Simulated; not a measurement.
# FeF₄ (singlet): from a generated start to a stationary point

Aim: relax a generated start of FeF₄ (singlet) and see which bonds hold.

Method: RKS PBE0/def2-TZVP; program: unnamed code, Gaussian basis.

## 1. Starting geometry

5 atoms, charge 0, spin multiplicity 1.

Atoms are counted from 1 here; the program's logs count them from 0.

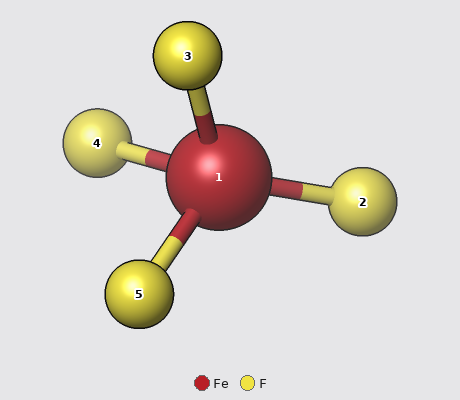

Start geometry, drawn with iron red, fluorine yellow; atoms are numbered from 1 in the order of the file.

The start was built by rule and, where that kept it together, relaxed with GFN2-xTB. Sticks and bond lists go by distance. 

## 2. Relaxation

The input, in.yaml:

```yaml
crystal:
  periodic: [false, false, false]
  atoms:
    - {symbol: Fe, position_ang: [0.083429, 0.084338, 0.084024]}
    - {symbol: F, position_ang: [1.016919, 1.028000, 1.024175]}
    - {symbol: F, position_ang: [-1.030874, -1.029173, 0.788240]}
    - {symbol: F, position_ang: [-1.026846, 0.784407, -1.036114]}
    - {symbol: F, position_ang: [0.795566, -1.031141, -1.023286]}
basis:
  gaussian: {orbitals: def2-TZVP}
hamiltonian: {xc: pbe0}
relax: {f_tol: 0.004, max_steps: 80}
```

Run with:

```sh
$ dft run in.yaml --threads 1 --pin off --events-out ev --progress --plain --max-ram 2176MiB
```

Log, shortened:

```text
Functional definition: PBE0
  name "PBE0"
  cite "Adamo & Barone, J. Chem. Phys. 110, 6158 (1999) doi:10.1063/1.478522"
  cite "Perdew, Burke & Ernzerhof, Phys. Rev. Lett. 77, 3865 (1996) doi:10.1103/PhysRevLett.77.3865"
  parent pbe
[...]
1155 factors; their error is unknown
[...]
mean field -45242.66165203 eV, -1662.6371491345 hartree, gradient 3.2e-5 eV, S^2 0.000000; 0 other end points of the search recorded, 0 dependent functions left out
[...]
reference -45242.66167969 eV, -1662.6371501510 hartree; 31, 31 occupied and 138, 138 virtual orbitals, 1155 factors
relax step   1: F+E_penalty+E_count = -45242.66165203 eV  Δ(F+E_penalty+E_count) = +0.000e0 eV  max|allowed force component| = 2.962e0 eV/Å  Δτ_max = 0.0000 Å  (43 SCF iters, accepted)
[...]
relax step   4: F+E_penalty+E_count = -45243.14641625 eV  Δ(F+E_penalty+E_count) = -1.652e-3 eV  max|allowed force component| = 3.011e-2 eV/Å  Δτ_max = 0.0100 Å  (43 SCF iters, accepted)
[...]
relax step   5: F+E_penalty+E_count = -45243.14655684 eV  Δ(F+E_penalty+E_count) = -1.406e-4 eV  max|allowed force component| = 5.802e-5 eV/Å  Δτ_max = 0.0016 Å  (46 SCF iters, accepted)
1155 factors; their error is unknown
[...]
mean field -45243.14655684 eV, -1662.6549690577 hartree, gradient 4.1e-5 eV, S^2 0.000000; 1 other end points of the search recorded, 0 dependent functions left out
[...]
reference -45243.14658406 eV, -1662.6549700580 hartree; 31, 31 occupied and 138, 138 virtual orbitals, 1155 factors
Total energy: -45243.14658406 eV, -1662.6549700580 hartree
Atom 0 at    -0.032369    -0.032721    -0.032589 Å, force     0.000017     0.000017     0.000021 eV/Å
Atom 1 at     0.925279     0.935362     0.931880 Å, force     0.000032     0.000033     0.000036 eV/Å
Atom 2 at    -0.997898    -0.995087     0.929739 Å, force    -0.000051    -0.000050     0.000058 eV/Å
Atom 3 at    -0.993612     0.926014    -1.002798 Å, force    -0.000051     0.000052    -0.000058 eV/Å
Atom 4 at     0.936794    -0.997137    -0.989194 Å, force     0.000053    -0.000051    -0.000057 eV/Å
Dipole moment:    -0.000013    -0.000013     0.000005 e Å
```

Run time: 56 s. Hardware: 1 thread of Arm Neoverse V1, shared host; peak memory 0.38 GiB.

Energy and force along the way:

```
step  energy from step 1 (eV)  largest force component (eV/Å)
   1                   0.0000                          2.9621
   2                  -0.2613                          1.8675
   3                  -0.4831                          0.1204
   4                  -0.4848                          0.0301
   5                  -0.4849                          0.0001
```

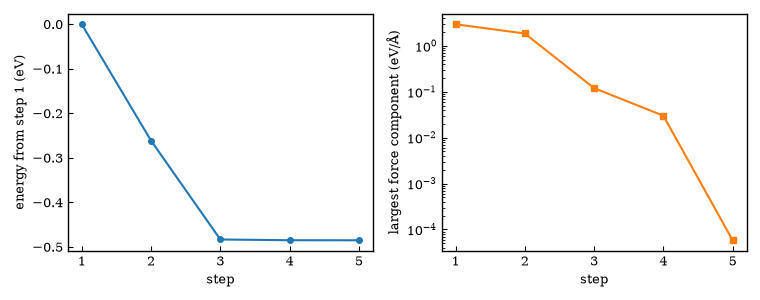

Energy and largest force along the relaxation.

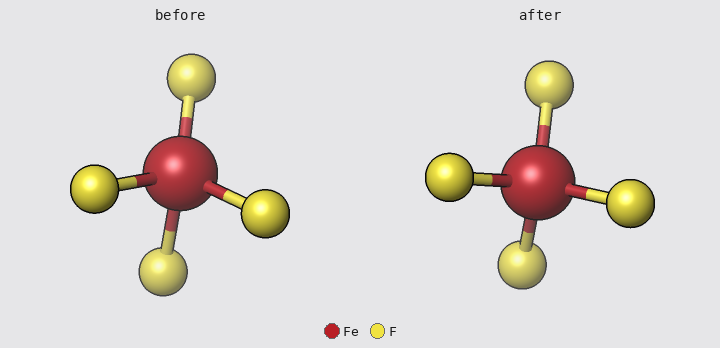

The geometry before (left) and after (right).

Bond lengths before and after, largest changes first:

```
  bond  before (Å)  after (Å)  change (Å)
Fe1–F5       1.726      1.669      -0.057
Fe1–F4       1.726      1.669      -0.057
Fe1–F3       1.726      1.669      -0.057
Fe1–F2       1.627      1.669      +0.042
```

Mulliken charges at the end point, from the report:

```
atom  value (e)
 Fe1       1.43
  F2      -0.36
  F3      -0.36
  F4      -0.36
  F5      -0.36
```

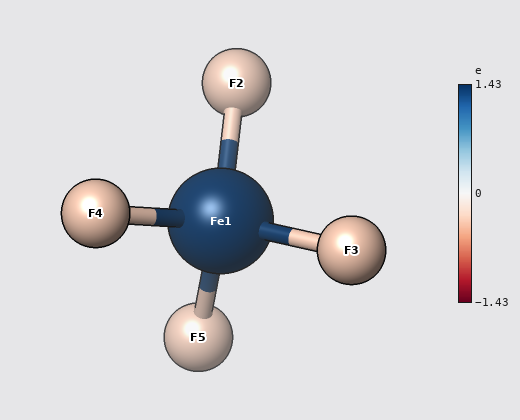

Mulliken charges at the end point, from the report, as colours on the atoms.

At the end: Bond lengths: Fe1–F2 1.669 Å, Fe1–F3 1.669 Å, Fe1–F4 1.669 Å, Fe1–F5 1.669 Å. Angles: F2–Fe1–F3 109.5°, F2–Fe1–F4 109.5°, F2–Fe1–F5 109.5°, F3–Fe1–F4 109.5°, F3–Fe1–F5 109.5°, F4–Fe1–F5 109.5°.

## 3. Outcome

| quantity | value |
| --- | --- |
| steps | 5 |
| energy gained | 0.485 eV |
| shift from the start (rms) | 0.163 Å |
| total energy | -45243.1466 eV |
| dipole moment | 0.00 D |

The bonds of the start are those of the end. Fe1–F5 went from 1.726 to 1.669 Å. No vibrations were run, so this is a stationary point, not a proven minimum, and this spin need not be the ground state's.
